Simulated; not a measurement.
# Co2NiS4: structure and electronic properties

This session takes Co2NiS4 and sets out to relax cell and atoms and see whether it has a gap, which orbitals make up the states near it and how charge is shared.

Program: an electronic-structure code. Level of theory: DFT PBE, scalar-relativistic, plane waves, PAW. These are calculated values, not measurements.

## Step 1: The structure to begin with

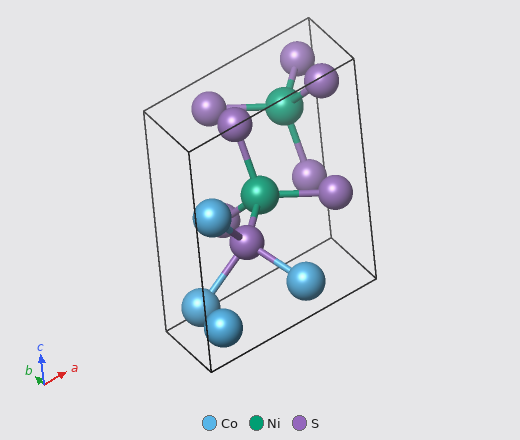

The starting structure, seen slightly off an axis (cobalt blue, nickel teal, sulfur purple).

Coordinates:

```xyz
14
Lattice="0.0000 4.6457 4.6457 4.6457 0.0000 4.6457 4.6457 4.6457 0.0000" Properties=species:S:1:pos:R:3 pbc="T T T"
Co    3.4843    1.1614    3.4843
Co    3.4843    3.4843    1.1614
Co    1.1614    1.1614    1.1614
Co    1.1614    3.4843    3.4843
Ni    6.9685    6.9685    6.9685
Ni    4.6457    4.6457    4.6457
S     5.7243    8.2128    5.7243
S     5.8900    5.8900    3.4014
S     3.4014    3.4014    3.4014
S     3.4014    5.8900    5.8900
S     8.2128    8.2128    8.2128
S     8.2128    5.7243    5.7243
S     5.8900    3.4014    5.8900
S     5.7243    5.7243    8.2128
```

Source of the structure: the Materials Project (structure only).

## Step 2: Probe: one point at the start

Input file input.yaml:

```yaml
crystal:
  lattice:
    - [0.0, 4.6456951481, 4.6456951481]
    - [4.6456951481, 0.0, 4.6456951481]
    - [4.6456951481, 4.6456951481, 0.0]
  atoms:
    - { symbol: Co, position: [0.125, 0.625, 0.125], spin: 3.0 }
    - { symbol: Co, position: [0.125, 0.125, 0.625], spin: 3.0 }
    - { symbol: Co, position: [0.125, 0.125, 0.125], spin: 3.0 }
    - { symbol: Co, position: [0.625, 0.125, 0.125], spin: 3.0 }
    - { symbol: Ni, position: [0.75, 0.75, 0.75], spin: 2.0 }
    - { symbol: Ni, position: [0.5, 0.5, 0.5], spin: 2.0 }
    - { symbol: S, position: [0.88391586, 0.34825242, 0.88391586] }
    - { symbol: S, position: [0.36608414, 0.36608414, 0.90174758] }
    - { symbol: S, position: [0.36608414, 0.36608414, 0.36608414] }
    - { symbol: S, position: [0.90174758, 0.36608414, 0.36608414] }
    - { symbol: S, position: [0.88391586, 0.88391586, 0.88391586] }
    - { symbol: S, position: [0.34825242, 0.88391586, 0.88391586] }
    - { symbol: S, position: [0.36608414, 0.90174758, 0.36608414] }
    - { symbol: S, position: [0.88391586, 0.88391586, 0.34825242] }
basis:
  ecutwfc: 420
kpoints:
  mp_grid: { grid: [4, 4, 4] }
hamiltonian:
  xc: pbe
scf:
  occupations: { method: gaussian, width: 0.1 }
  lower_state_search: "off"
output:
  forces: true
  stress: true
  eigenvalues: true
  populations: true
magnetization:
  spin_polarized: true
```

Launch:

```bash
$ dft run input.yaml --threads 4 --pin off --max-ram 10240MiB --backend cpu --events-out ev --progress --plain --runs-dir out
```

Log, cut to the lines that bear on the results:

```text
[...]
SCF converged after 22 iterations
Magnetization: 0.0000 μB (76.0000 up, 76.0000 down)
Absolute magnetization: 0.0000 μB (∫|ρ↑−ρ↓|, with the PAW one-centre terms)
Spin contamination: 0.0000 ħ² per cell (⟨S²⟩ above its minimum at these occupations)
[...]
Free energy (F): -39407.220710 eV
[...]
E sigma→0 (E₀):  -39407.203895 eV
Entropy (-TS):   -0.033630 eV (-2.402 meV/atom)
Fermi energy:    11.452691 eV
[...]
--- Forces (eV/Å), atoms counted from 1 ---
  atom   1  Co     0.00000000     0.00000000     0.00000000
  atom   2  Co     0.00000000     0.00000000     0.00000000
  atom   3  Co     0.00000000    -0.00000000     0.00000000
[...]
        0.000000       2.150670      -0.000000
        0.000000      -0.000000       2.150670
  P = ⅓ Tr σ = 2.1507 GPa (21.507 kbar)
--- Band table (eV; the first three rows and the last of 16) ---
[...]
--- Löwdin populations: 14 sites ---
  site symbol       q [e]    m [muB]
     0     Co     16.4740     0.0000
     1     Co     16.4740     0.0000
     2     Co     16.4740     0.0000
     3     Co     16.4740     0.0000
     4     Ni     17.4117     0.0000
     5     Ni     17.4117     0.0000
     6      S      6.2141    -0.0000
     7      S      6.2141    -0.0000
     8      S      6.2141    -0.0000
     9      S      6.2141    -0.0000
    10      S      6.2141    -0.0000
    11      S      6.2141    -0.0000
    12      S      6.2141    -0.0000
    13      S      6.2141    -0.0000
  spilling = 0.010316 (of n_electrons = 152.000000)
```

It took 14 s on 4 threads of Arm Neoverse V2, shared host; peak memory 0.91 GiB.

Site by site:

| atom | Löwdin electrons |
| --- | --- |
| Co1 | 16.47 |
| Co2 | 16.47 |
| Co3 | 16.47 |
| Co4 | 16.47 |
| Ni5 | 17.41 |
| Ni6 | 17.41 |
| S7 | 6.21 |
| S8 | 6.21 |
| S9 | 6.21 |
| S10 | 6.21 |
| S11 | 6.21 |
| S12 | 6.21 |
| S13 | 6.21 |
| S14 | 6.21 |

The Löwdin counts miss 1.57 of the 152 electrons, which the atomic orbitals do not span, so they are no charges.

From the probe: pressure 2.2 GPa, largest force 0.06 eV/Å, gap on this mesh none (metal). The gap decides the next run's mesh: 8×8×8 points.

(Part 1 of 3 ends here.)
